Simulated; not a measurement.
# SeBr+ (singlet): PBE, BLYP, r2SCAN, B97M-V, PBE0, B3LYP, wB97M-V, B2PLYP over vertical gaps between states, def2-QZVPP

How well do these functionals follow the top wave-function level for SeBr+ (singlet) over vertical gaps between states?

The runs use an electronic-structure code, Gaussian basis; def2-QZVPP, all electrons in the functionals, frozen cores in the correlation of double hybrids and RPA.

The runs, in order: PBE, BLYP, r2SCAN, B97M-V, PBE0, B3LYP, wB97M-V, B2PLYP, at charge 1, singlet; charge 1, triplet.

4 further runs of the same task are left out: 4 set aside as unsound or not needed.

**1. The system**

The geometry is a PBE0/def2-TZVP stationary point (not a proven minimum). No spin-orbit coupling is included. The filled d shell of Se, Br may be among the frozen orbitals whatever the setting's name suggests; the logs give the count.

2 atoms, charge 1, spin multiplicity 1.

Atoms are counted from 1 here; the program's logs count them from 0.

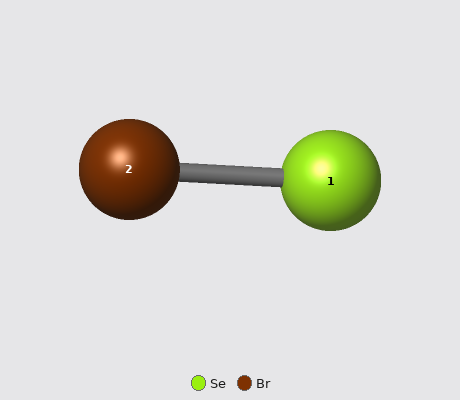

The geometry (selenium green, bromine brown); atoms are numbered from 1 in the order of the file.

No dispersion term is added; B97M-V, wB97M-V hold VV10 nonlocal correlation. B3LYP takes the VWN-RPA correlation.

The geometry shown and the zero of energy belong to the point charge 1, singlet. The yardstick, RCCSD(T), and other wave-function levels (R restricted, U unrestricted, valence and pair active spaces) come from earlier runs.

**2. PBE, charge 1, singlet**

The input, in.yaml:

```yaml
crystal:
  periodic: [false, false, false]
  atoms:
    - {symbol: Se, position_ang: [0.000000, 0.000000, 0.000000]}
    - {symbol: Br, position_ang: [0.000000, 0.000000, 2.164600]}
basis:
  gaussian: {orbitals: "def2-QZVPP.json"}
total_charge: 1
magnetization: {spin_polarized: true, initial_magnetization: 0}
hamiltonian: {xc: {name: PBE}}
output: {orbitals: {seedname: orbitals}}
```

The run is started by

```
$ dft run in.yaml --threads 1 --pin off --events-out ev --progress --plain --max-ram 2393MiB
```

The log of the run:

```text
Functional definition: PBE
  name "PBE"
  cite "Perdew, Burke & Ernzerhof, Phys. Rev. Lett. 77, 3865 (1996) doi:10.1103/PhysRevLett.77.3865"
  parent pbe
  parameter kappa = 0.804
  parameter beta = 0.06672455060314922
  exchange = pbe_x(kappa = kappa, mu = beta*pi^2/3)
  correlation = pbe_c(beta = beta)
969 factors; their error is unknown
mean field evaluation 1: about -135366.7309 eV, gradient 1.8e1 eV
mean field evaluation 2: about -135356.6166 eV, gradient 4.6e1 eV
mean field evaluation 4: about -135367.7864 eV, gradient 1.0e1 eV
mean field evaluation 8: about -135368.0911 eV, gradient 7.8e0 eV
mean field evaluation 16: about -135368.3136 eV, gradient 8.6e-6 eV
mean field evaluation 32: about -135368.1839 eV, gradient 6.1e0 eV
mean field evaluation 64: about -135365.8435 eV, gradient 4.1e0 eV
mean field evaluation 96: about -135369.1423 eV, gradient 2.0e-3 eV
mean field -135369.14225584 eV, -4974.7242214020 hartree, gradient 1.0e-5 eV, S^2 1.004431; 8 other end points of the search recorded, 0 dependent functions left out
reference -135369.14228787 eV, -4974.7242225791 hartree; 34, 34 occupied and 144, 144 virtual orbitals, 969 factors
Total energy: -135369.14228787 eV, -4974.7242225791 hartree
```

Wall time 28 s (1 thread of Arm Neoverse V2, shared host); peak memory 0.39 GiB.

From the report: ⟨S²⟩ of the determinant 1.004 (pure singlet: 0.00). The determinant is far from a pure spin state, so its energy mixes those of several spin states (harmless only where they are near-degenerate, as at dissociation).

**3. PBE, charge 1, triplet**

Edit in.yaml of step 2 so:

```diff
@@ -8,3 +8,3 @@
 total_charge: 1
-magnetization: {spin_polarized: true, initial_magnetization: 0}
+magnetization: {spin_polarized: true, initial_magnetization: 2}
 hamiltonian: {xc: {name: PBE}}
```

Launched as before.

The log of the run:

```text
Functional definition: PBE
  name "PBE"
  cite "Perdew, Burke & Ernzerhof, Phys. Rev. Lett. 77, 3865 (1996) doi:10.1103/PhysRevLett.77.3865"
  parent pbe
  parameter kappa = 0.804
  parameter beta = 0.06672455060314922
  exchange = pbe_x(kappa = kappa, mu = beta*pi^2/3)
  correlation = pbe_c(beta = beta)
969 factors; their error is unknown
mean field evaluation 1: about -135367.9977 eV, gradient 1.7e1 eV
mean field evaluation 2: about -135360.7288 eV, gradient 4.1e1 eV
mean field evaluation 4: about -135369.4007 eV, gradient 2.0e0 eV
mean field evaluation 8: about -135369.3984 eV, gradient 1.1e-1 eV
mean field -135369.39844924 eV, -4974.7336363358 hartree, gradient 7.2e-5 eV, S^2 2.003399; 0 other end points of the search recorded, 0 dependent functions left out
reference -135369.39848190 eV, -4974.7336375358 hartree; 35, 33 occupied and 143, 145 virtual orbitals, 969 factors
Total energy: -135369.39848190 eV, -4974.7336375358 hartree
```

Wall time 3.8 s (1 thread of Arm Neoverse V2, shared host).

From the report: ⟨S²⟩ of the determinant 2.003 (pure triplet: 2.00).

From charge 1, singlet: -0.256 eV.

**4. BLYP, charge 1, singlet**

Edit in.yaml of step 3 so:

```diff
@@ -8,4 +8,3 @@
 total_charge: 1
-magnetization: {spin_polarized: true, initial_magnetization: 2}
-hamiltonian: {xc: {name: PBE}}
-output: {orbitals: {seedname: orbitals}}
+magnetization: {spin_polarized: true, initial_magnetization: 0}
+hamiltonian: {xc: {name: BLYP}}
```

Launched as before.

The log of the run (excerpt; [...] marks lines left out):

```text
Functional definition: BLYP
  name "BLYP"
  cite "Becke, Phys. Rev. A 38, 3098 (1988) doi:10.1103/PhysRevA.38.3098"
  cite "Lee, Yang & Parr, Phys. Rev. B 37, 785 (1988) doi:10.1103/PhysRevB.37.785"
[...]
969 factors; their error is unknown
[...]
mean field -135391.41872269 eV, -4975.5428664591 hartree, gradient 5.9e-5 eV, S^2 1.003481; 7 other end points of the search recorded, 0 dependent functions left out
reference -135391.41897644 eV, -4975.5428757842 hartree; 34, 34 occupied and 144, 144 virtual orbitals, 969 factors
Total energy: -135391.41897644 eV, -4975.5428757842 hartree
```

Run time: 27 s. Hardware: 1 thread of Arm Neoverse V2, shared host; peak memory 0.39 GiB.

From the report: ⟨S²⟩ of the determinant 1.003 (pure singlet: 0.00). The determinant is far from a pure spin state, so its energy mixes those of several spin states (harmless only where they are near-degenerate, as at dissociation).

**5. BLYP, charge 1, triplet**

Edit in.yaml of step 4 so:

```diff
@@ -8,3 +8,3 @@
 total_charge: 1
-magnetization: {spin_polarized: true, initial_magnetization: 0}
+magnetization: {spin_polarized: true, initial_magnetization: 2}
 hamiltonian: {xc: {name: BLYP}}
```

Same command.

The log of the run:

```text
Functional definition: BLYP
  name "BLYP"
  cite "Becke, Phys. Rev. A 38, 3098 (1988) doi:10.1103/PhysRevA.38.3098"
  cite "Lee, Yang & Parr, Phys. Rev. B 37, 785 (1988) doi:10.1103/PhysRevB.37.785"
  parameter beta = 0.0042
  parameter a = 0.04918
  parameter b = 0.132
  parameter c = 0.2533
  parameter d = 0.349
  exchange = b88_x(beta = beta)
  correlation = lyp_c(a = a, b = b, c = c, d = d)
969 factors; their error is unknown
mean field evaluation 1: about -135390.1319 eV, gradient 1.8e1 eV
mean field evaluation 2: about -135381.3470 eV, gradient 4.4e1 eV
mean field evaluation 4: about -135391.6339 eV, gradient 2.5e0 eV
mean field evaluation 8: about -135391.6367 eV, gradient 1.1e-1 eV
mean field evaluation 16: about -135391.6367 eV, gradient 4.8e-5 eV
mean field -135391.63671971 eV, -4975.5508777019 hartree, gradient 4.8e-5 eV, S^2 2.002746; 0 other end points of the search recorded, 0 dependent functions left out
reference -135391.63697422 eV, -4975.5508870549 hartree; 35, 33 occupied and 143, 145 virtual orbitals, 969 factors
Total energy: -135391.63697422 eV, -4975.5508870549 hartree
```

It took 4.2 s on 1 thread of Arm Neoverse V2, shared host.

From the report: ⟨S²⟩ of the determinant 2.003 (pure triplet: 2.00).

From charge 1, singlet: -0.218 eV.

**6. r2SCAN, charge 1, singlet**

Edit in.yaml of step 5 so:

```diff
@@ -8,3 +8,3 @@
 total_charge: 1
-magnetization: {spin_polarized: true, initial_magnetization: 2}
-hamiltonian: {xc: {name: BLYP}}
+magnetization: {spin_polarized: true, initial_magnetization: 0}
+hamiltonian: {xc: {name: r2SCAN}}
```

Launched as before.

The log of the run (excerpt; [...] marks lines left out):

```text
Functional definition: r2SCAN
  name "r2SCAN"
  cite "Furness, Kaplan, Ning, Perdew & Sun, J. Phys. Chem. Lett. 11, 8208 (2020) doi:10.1021/acs.jpclett.0c02405"
  cite "Furness, Kaplan, Ning, Perdew & Sun, J. Phys. Chem. Lett. 11, 9248 (2020) doi:10.1021/acs.jpclett.0c03077"
  parent r2scan
[...]
969 factors; their error is unknown
[...]
mean field -135388.35512168 eV, -4975.4302811986 hartree, gradient 5.7e-5 eV, S^2 1.010018; 8 other end points of the search recorded, 0 dependent functions left out
reference -135388.35513395 eV, -4975.4302816494 hartree; 34, 34 occupied and 144, 144 virtual orbitals, 969 factors
Total energy: -135388.35513395 eV, -4975.4302816494 hartree
```

It took 62 s on 1 thread of Arm Neoverse V2, shared host; peak memory 0.45 GiB.

From the report: ⟨S²⟩ of the determinant 1.010 (pure singlet: 0.00). The determinant is far from a pure spin state, so its energy mixes those of several spin states (harmless only where they are near-degenerate, as at dissociation).

**7. r2SCAN, charge 1, triplet**

Edit in.yaml of step 6 so:

```diff
@@ -8,3 +8,3 @@
 total_charge: 1
-magnetization: {spin_polarized: true, initial_magnetization: 0}
+magnetization: {spin_polarized: true, initial_magnetization: 2}
 hamiltonian: {xc: {name: r2SCAN}}
```

The command is unchanged.

The log of the run:

```text
Functional definition: r2SCAN
  name "r2SCAN"
  cite "Furness, Kaplan, Ning, Perdew & Sun, J. Phys. Chem. Lett. 11, 8208 (2020) doi:10.1021/acs.jpclett.0c02405"
  cite "Furness, Kaplan, Ning, Perdew & Sun, J. Phys. Chem. Lett. 11, 9248 (2020) doi:10.1021/acs.jpclett.0c03077"
  parent r2scan
  parameter k0 = 0.174
  parameter k1 = 0.065
  parameter a1 = 4.9479
  exchange = r2scan_x(k0 = k0, k1 = k1, a1 = a1)
  correlation = r2scan_c
969 factors; their error is unknown
mean field evaluation 1: about -135387.4658 eV, gradient 1.6e1 eV
mean field evaluation 2: about -135383.1975 eV, gradient 3.4e1 eV
mean field evaluation 4: about -135388.6456 eV, gradient 1.3e0 eV
mean field evaluation 8: about -135388.6387 eV, gradient 1.0e-1 eV
mean field evaluation 16: about -135388.6387 eV, gradient 1.9e-5 eV
mean field -135388.63874759 eV, -4975.4407042584 hartree, gradient 1.9e-5 eV, S^2 2.007696; 0 other end points of the search recorded, 0 dependent functions left out
reference -135388.63875997 eV, -4975.4407047134 hartree; 35, 33 occupied and 143, 145 virtual orbitals, 969 factors
Total energy: -135388.63875997 eV, -4975.4407047134 hartree
```

It took 9 s on 1 thread of Arm Neoverse V2, shared host; peak memory 0.25 GiB.

From the report: ⟨S²⟩ of the determinant 2.008 (pure triplet: 2.00).

From charge 1, singlet: -0.284 eV.

**8. B97M-V, charge 1, singlet**

Edit in.yaml of step 7 so:

```diff
@@ -8,3 +8,3 @@
 total_charge: 1
-magnetization: {spin_polarized: true, initial_magnetization: 2}
-hamiltonian: {xc: {name: r2SCAN}}
+magnetization: {spin_polarized: true, initial_magnetization: 0}
+hamiltonian: {xc: {name: B97M-V}}
```

Same command.

The log of the run (excerpt; [...] marks lines left out):

```text
Functional definition: B97M-V
  name "B97M-V"
  cite "Mardirossian & Head-Gordon, J. Chem. Phys. 142, 074111 (2015) doi:10.1063/1.4907719"
  cite "Becke, J. Chem. Phys. 107, 8554 (1997) doi:10.1063/1.475007"
  cite "Vydrov & Van Voorhis, J. Chem. Phys. 133, 244103 (2010) doi:10.1063/1.3521275"
  # Of w^i u^j: cxij and so on, Table III.
[...]
  gx(w, u) = cx00 + cx01*u + cx02*u^2 + (cx10 + cx11*u)*w
  gss(w, u) = css00 + css02*u^2 + css10*w + (css32*w^3 + css42*w^4)*u^2
  gos(w, u) = cos00 + cos01*u + cos03*u^3 + cos10*w + cos32*w^3*u^2
[...]
      + integral(e_c_pw_mod_opposite_spin*gos(b97_w_opposite, b97_u_opposite)) + vv10(b, c)
969 factors; their error is unknown
[...]
mean field -135364.41839520 eV, -4974.5506227254 hartree, gradient 1.3e-5 eV, S^2 1.009704; 7 other end points of the search recorded, 0 dependent functions left out
reference -135364.41844138 eV, -4974.5506244225 hartree; 34, 34 occupied and 144, 144 virtual orbitals, 969 factors
Total energy: -135364.41844138 eV, -4974.5506244225 hartree
```

Wall time 93 s (1 thread of Arm Neoverse V2, shared host); peak memory 0.51 GiB.

From the report: ⟨S²⟩ of the determinant 1.010 (pure singlet: 0.00). The determinant is far from a pure spin state, so its energy mixes those of several spin states (harmless only where they are near-degenerate, as at dissociation).

**9. B97M-V, charge 1, triplet**

Edit in.yaml of step 8 so:

```diff
@@ -8,3 +8,3 @@
 total_charge: 1
-magnetization: {spin_polarized: true, initial_magnetization: 0}
+magnetization: {spin_polarized: true, initial_magnetization: 2}
 hamiltonian: {xc: {name: B97M-V}}
```

Launched as before.

The log of the run (excerpt; [...] marks lines left out):

```text
Functional definition: B97M-V
  name "B97M-V"
  cite "Mardirossian & Head-Gordon, J. Chem. Phys. 142, 074111 (2015) doi:10.1063/1.4907719"
  cite "Becke, J. Chem. Phys. 107, 8554 (1997) doi:10.1063/1.475007"
  cite "Vydrov & Van Voorhis, J. Chem. Phys. 133, 244103 (2010) doi:10.1063/1.3521275"
  # Of w^i u^j: cxij and so on, Table III.
[...]
  gx(w, u) = cx00 + cx01*u + cx02*u^2 + (cx10 + cx11*u)*w
  gss(w, u) = css00 + css02*u^2 + css10*w + (css32*w^3 + css42*w^4)*u^2
  gos(w, u) = cos00 + cos01*u + cos03*u^3 + cos10*w + cos32*w^3*u^2
[...]
      + integral(e_c_pw_mod_opposite_spin*gos(b97_w_opposite, b97_u_opposite)) + vv10(b, c)
969 factors; their error is unknown
[...]
mean field -135364.69568017 eV, -4974.5608127601 hartree, gradient 3.7e-5 eV, S^2 2.007291; 0 other end points of the search recorded, 0 dependent functions left out
reference -135364.69572696 eV, -4974.5608144796 hartree; 35, 33 occupied and 143, 145 virtual orbitals, 969 factors
Total energy: -135364.69572696 eV, -4974.5608144796 hartree
```

It took 16 s on 1 thread of Arm Neoverse V2, shared host; peak memory 0.31 GiB.

From the report: ⟨S²⟩ of the determinant 2.007 (pure triplet: 2.00).

From charge 1, singlet: -0.277 eV.

**10. PBE0, charge 1, singlet**

Edit in.yaml of step 9 so:

```diff
@@ -8,3 +8,4 @@
 total_charge: 1
-magnetization: {spin_polarized: true, initial_magnetization: 2}
-hamiltonian: {xc: {name: B97M-V}}
+magnetization: {spin_polarized: true, initial_magnetization: 0}
+hamiltonian: {xc: {name: PBE0}}
+output: {orbitals: {seedname: orbitals}}
```

Launched as before.

The log of the run (excerpt; [...] marks lines left out):

```text
Functional definition: PBE0
  name "PBE0"
  cite "Adamo & Barone, J. Chem. Phys. 110, 6158 (1999) doi:10.1063/1.478522"
  cite "Perdew, Burke & Ernzerhof, Phys. Rev. Lett. 77, 3865 (1996) doi:10.1103/PhysRevLett.77.3865"
  parent pbe
[...]
1109 factors; their error is unknown
[...]
mean field -135373.23173370 eV, -4974.8745069412 hartree, gradient 8.2e-5 eV, S^2 1.008765; 5 other end points of the search recorded, 0 dependent functions left out
reference -135373.23175782 eV, -4974.8745078276 hartree; 34, 34 occupied and 144, 144 virtual orbitals, 1109 factors
Total energy: -135373.23175782 eV, -4974.8745078276 hartree
```

It took 39 s on 1 thread of Arm Neoverse V2, shared host; peak memory 0.56 GiB.

From the report: ⟨S²⟩ of the determinant 1.009 (pure singlet: 0.00). The determinant is far from a pure spin state, so its energy mixes those of several spin states (harmless only where they are near-degenerate, as at dissociation).

**11. PBE0, charge 1, triplet**

Edit in.yaml of step 10 so:

```diff
@@ -8,3 +8,3 @@
 total_charge: 1
-magnetization: {spin_polarized: true, initial_magnetization: 0}
+magnetization: {spin_polarized: true, initial_magnetization: 2}
 hamiltonian: {xc: {name: PBE0}}
```

The command is unchanged.

The log of the run:

```text
Functional definition: PBE0
  name "PBE0"
  cite "Adamo & Barone, J. Chem. Phys. 110, 6158 (1999) doi:10.1063/1.478522"
  cite "Perdew, Burke & Ernzerhof, Phys. Rev. Lett. 77, 3865 (1996) doi:10.1103/PhysRevLett.77.3865"
  parent pbe
  parameter a = 0.25
  parameter kappa = 0.804
  parameter beta = 0.06672455060314922
  exchange = (1 - a)*pbe_x(kappa = kappa, mu = beta*pi^2/3) + a*exact_x
  correlation = pbe_c(beta = beta)
1109 factors; their error is unknown
mean field evaluation 1: about -135372.2447 eV, gradient 1.4e1 eV
mean field evaluation 2: about -135370.7841 eV, gradient 2.3e1 eV
mean field evaluation 4: about -135373.1367 eV, gradient 1.1e0 eV
mean field evaluation 8: about -135373.1404 eV, gradient 2.8e-2 eV
mean field evaluation 16: about -135373.5220 eV, gradient 3.6e-5 eV
mean field -135373.52195042 eV, -4974.8851722090 hartree, gradient 3.6e-5 eV, S^2 2.007122; 0 other end points of the search recorded, 0 dependent functions left out
reference -135373.52197493 eV, -4974.8851731099 hartree; 35, 33 occupied and 143, 145 virtual orbitals, 1109 factors
Total energy: -135373.52197493 eV, -4974.8851731099 hartree
```

It took 8 s on 1 thread of Arm Neoverse V2, shared host; peak memory 0.5 GiB.

From the report: ⟨S²⟩ of the determinant 2.007 (pure triplet: 2.00).

From charge 1, singlet: -0.290 eV.

**12. B3LYP, charge 1, singlet**

Edit in.yaml of step 11 so:

```diff
@@ -8,4 +8,3 @@
 total_charge: 1
-magnetization: {spin_polarized: true, initial_magnetization: 2}
-hamiltonian: {xc: {name: PBE0}}
-output: {orbitals: {seedname: orbitals}}
+magnetization: {spin_polarized: true, initial_magnetization: 0}
+hamiltonian: {xc: {name: B3LYP}}
```

Launched as before.

The log of the run (excerpt; [...] marks lines left out):

```text
Functional definition: B3LYP
  name "B3LYP"
  cite "Stephens, Devlin, Chabalowski & Frisch, J. Phys. Chem. 98, 11623 (1994) doi:10.1021/j100096a001"
  cite "Becke, Phys. Rev. A 38, 3098 (1988) doi:10.1103/PhysRevA.38.3098"
  cite "Lee, Yang & Parr, Phys. Rev. B 37, 785 (1988) doi:10.1103/PhysRevB.37.785"
  cite "Vosko, Wilk & Nusair, Can. J. Phys. 58, 1200 (1980) doi:10.1139/p80-159"
[...]
1097 factors; their error is unknown
[...]
mean field -135390.83889506 eV, -4975.5215581868 hartree, gradient 1.1e-5 eV, S^2 1.006193; 5 other end points of the search recorded, 0 dependent functions left out
reference -135390.83908589 eV, -4975.5215651995 hartree; 34, 34 occupied and 144, 144 virtual orbitals, 1097 factors
Total energy: -135390.83908589 eV, -4975.5215651995 hartree
```

Run time: 40 s. Hardware: 1 thread of Arm Neoverse V2, shared host; peak memory 0.56 GiB.

From the report: ⟨S²⟩ of the determinant 1.006 (pure singlet: 0.00). The determinant is far from a pure spin state, so its energy mixes those of several spin states (harmless only where they are near-degenerate, as at dissociation).

**13. B3LYP, charge 1, triplet**

Edit in.yaml of step 12 so:

```diff
@@ -8,3 +8,3 @@
 total_charge: 1
-magnetization: {spin_polarized: true, initial_magnetization: 0}
+magnetization: {spin_polarized: true, initial_magnetization: 2}
 hamiltonian: {xc: {name: B3LYP}}
```

Launched as before.

The log of the run (excerpt; [...] marks lines left out):

```text
Functional definition: B3LYP
  name "B3LYP"
  cite "Stephens, Devlin, Chabalowski & Frisch, J. Phys. Chem. 98, 11623 (1994) doi:10.1021/j100096a001"
  cite "Becke, Phys. Rev. A 38, 3098 (1988) doi:10.1103/PhysRevA.38.3098"
  cite "Lee, Yang & Parr, Phys. Rev. B 37, 785 (1988) doi:10.1103/PhysRevB.37.785"
  cite "Vosko, Wilk & Nusair, Can. J. Phys. 58, 1200 (1980) doi:10.1139/p80-159"
[...]
1097 factors; their error is unknown
[...]
mean field -135391.08563107 eV, -4975.5306255678 hartree, gradient 3.4e-5 eV, S^2 2.005218; 0 other end points of the search recorded, 0 dependent functions left out
reference -135391.08582198 eV, -4975.5306325835 hartree; 35, 33 occupied and 143, 145 virtual orbitals, 1097 factors
Total energy: -135391.08582198 eV, -4975.5306325835 hartree
```

Wall time 8 s (1 thread of Arm Neoverse V2, shared host); peak memory 0.5 GiB.

From the report: ⟨S²⟩ of the determinant 2.005 (pure triplet: 2.00).

From charge 1, singlet: -0.247 eV.

**14. wB97M-V, charge 1, singlet**

Edit in.yaml of step 13 so:

```diff
@@ -8,3 +8,4 @@
 total_charge: 1
-magnetization: {spin_polarized: true, initial_magnetization: 2}
-hamiltonian: {xc: {name: B3LYP}}
+magnetization: {spin_polarized: true, initial_magnetization: 0}
+hamiltonian: {xc: {name: wB97M-V}}
+output: {orbitals: {seedname: orbitals}}
```

Launched as before.

The log of the run (excerpt; [...] marks lines left out):

```text
Functional definition: wB97M-V
  name "wB97M-V"
  cite "Mardirossian & Head-Gordon, J. Chem. Phys. 144, 214110 (2016) doi:10.1063/1.4952647"
  cite "Becke, J. Chem. Phys. 107, 8554 (1997) doi:10.1063/1.475007"
  cite "Vydrov & Van Voorhis, J. Chem. Phys. 133, 244103 (2010) doi:10.1063/1.3521275"
  # Of w^i u^j: cxij and so on, Table III.
[...]
  gx(w, u) = 1 - cx + cx01*u + cx10*w
  gss(w, u) = css00 + css04*u^4 + css10*w + css20*w^2 + css43*w^4*u^3
  gos(w, u) = cos00 + cos10*w + (cos20 + cos21*u)*w^2 + (cos60 + cos61*u)*w^6
[...]
      + integral(e_c_pw_mod_opposite_spin*gos(b97_w_opposite, b97_u_opposite)) + vv10(b, c)
1053 factors; their error is unknown
119 factors; integrals over basis functions are off by at most 8.8e-5 eV
[...]
mean field -135381.30463819 eV, -4975.1711807092 hartree, gradient 1.9e-5 eV, S^2 1.006966; 3 other end points of the search recorded, 0 dependent functions left out
reference -135381.30467438 eV, -4975.1711820392 hartree; 34, 34 occupied and 144, 144 virtual orbitals, 1053 factors
Total energy: -135381.30467438 eV, -4975.1711820392 hartree
```

Wall time 1.8 min (1 thread of Arm Neoverse V2, shared host); peak memory 0.85 GiB.

From the report: ⟨S²⟩ of the determinant 1.007 (pure singlet: 0.00). The determinant is far from a pure spin state, so its energy mixes those of several spin states (harmless only where they are near-degenerate, as at dissociation).

(Part 1 of 2 ends here.)
